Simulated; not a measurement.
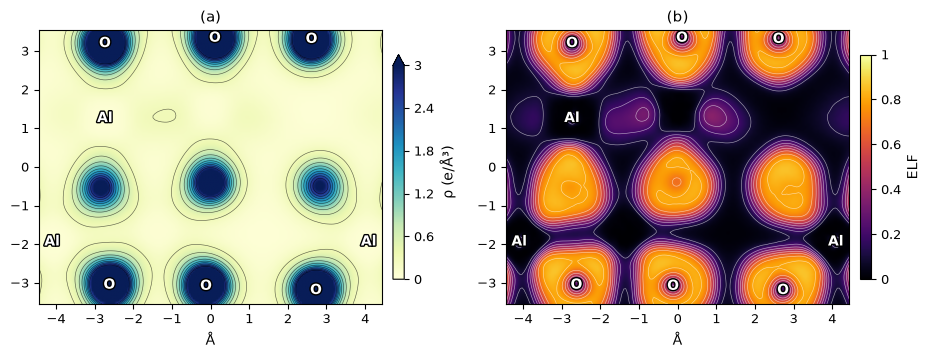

Al$_{2}$O$_{3}$. (a) valence charge density (pseudo); (b) electron localisation function on the (011) plane of the conventional cell.

Space group C2/c; not relaxed (largest force 0.7 eV/Å); PAW files of the earlier set (soft_1).

Theory: DFT LDA, scalar-relativistic, plane waves, PAW.

Core electrons are frozen (PAW), and the valence fields are smoothed inside the atomic spheres.

```cif
data_structure
_symmetry_space_group_name_H-M 'P 1'
_symmetry_Int_Tables_number 1
_cell_length_a 8.1907
_cell_length_b 4.7289
_cell_length_c 5.0906
_cell_angle_alpha 90.000
_cell_angle_beta 122.434
_cell_angle_gamma 90.000
_cell_volume 166.42
loop_
_atom_site_label
_atom_site_type_symbol
_atom_site_fract_x
_atom_site_fract_y
_atom_site_fract_z
_atom_site_occupancy
Al1 Al 0.90071 0.24987 0.45299 1
Al2 Al 0.40071 0.74987 0.45299 1
Al3 Al 0.59929 0.74987 0.04701 1
Al4 Al 0.09929 0.24987 0.04701 1
Al5 Al 0.59929 0.25013 0.54701 1
Al6 Al 0.09929 0.75013 0.54701 1
Al7 Al 0.90071 0.75013 0.95299 1
Al8 Al 0.40071 0.25013 0.95299 1
O1 O 0.50001 0.44262 0.75001 1
O2 O 0.00001 0.94262 0.75001 1
O3 O 0.84563 0.40751 0.74474 1
O4 O 0.34563 0.90751 0.74474 1
O5 O 0.65437 0.90750 0.75524 1
O6 O 0.15437 0.40750 0.75524 1
O7 O 0.49999 0.55738 0.24999 1
O8 O 0.99999 0.05738 0.24999 1
O9 O 0.65437 0.09249 0.25526 1
O10 O 0.15437 0.59249 0.25526 1
O11 O 0.84563 0.59250 0.24476 1
O12 O 0.34563 0.09250 0.24476 1
```

Question: Interpret the plot.

Answer: Atoms in the plane: Al and O. Atoms just off the plane (Al, 0.3 Å away and O, 0.4 Å away) can leave unmarked features too. Al–O (1.86 Å): ρ is about 0.64 e/Å³ halfway; the ELF peaks at about 0.85 in the valence shell of O, 0.7 Å from its nucleus, and is about 0.80 at the midpoint. Al–O (1.93 Å): the density is about 0.56 e/Å³ at the midpoint; the ELF peaks at about 0.85 in the valence shell of O, 0.7 Å from its nucleus, and is about 0.75 at the midpoint. Between the atoms the lowest density in this plane is 0.04 e/Å³.

Question: Metal or insulator at this level of theory?

Answer: It is gapped, with a Kohn–Sham gap of 6.5 eV on the k-point mesh, an upper bound to the gap of this method.

The LDA single point behind this (10 atoms in its input) needed 9.3 s on 4 threads of Arm Neoverse V1, with a peak memory of 0.6 GiB. Command: `dft run input.yaml --threads 4 --pin off --max-ram 8192MiB --backend cpu --events-out ev --progress --plain --runs-dir out`. The host was shared, so the time is rough. The program was a development build.
